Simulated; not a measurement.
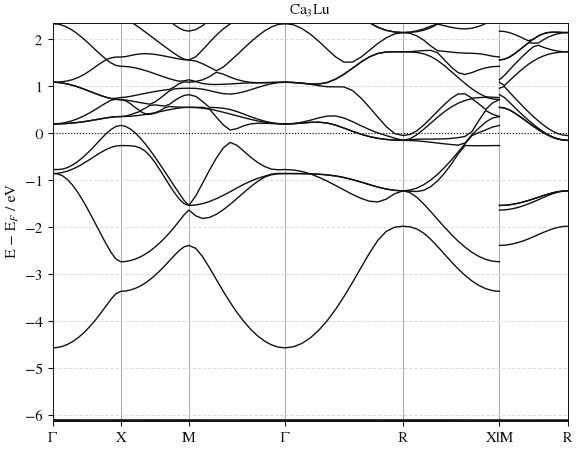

Band structure. Energies are counted from the Fermi level.

### Which Bravais lattice do the labels of the path belong to?

A simple cubic lattice: the path Γ–X–M–Γ–R–X|M–R runs through the special points of its Brillouin zone.

Structure: Ca₃Lu, space group Pm-3m, 4 atoms in the cell; cubic a = 5.362 Å.

Method: PBE, built-in PAW, no spin polarisation, no spin-orbit coupling, 5×5×5 k mesh, 420 eV cutoff, Fermi-Dirac smearing of 0.05 eV.

### Metal, semiconductor or insulator?

A metal: bands cross the Fermi level along this path.

### Which levels at X lie nearest to the Fermi level?

At X the nearest levels lie 0.26 eV below and 0.17 eV above the Fermi level.

Spin-orbit coupling is left out, which matters for Lu. Semilocal functionals put the filled 4f levels of Lu too high. The cell comes from a database of computed structures, and whether it is the stable form of this composition wasn't checked.

The PBE band structure behind this (4 atoms in its input) took 10 s of wall time on 2 threads of Arm Neoverse V2, with a peak memory of 0.5 GiB. The host was shared, so the time is rough. The program was a development build.
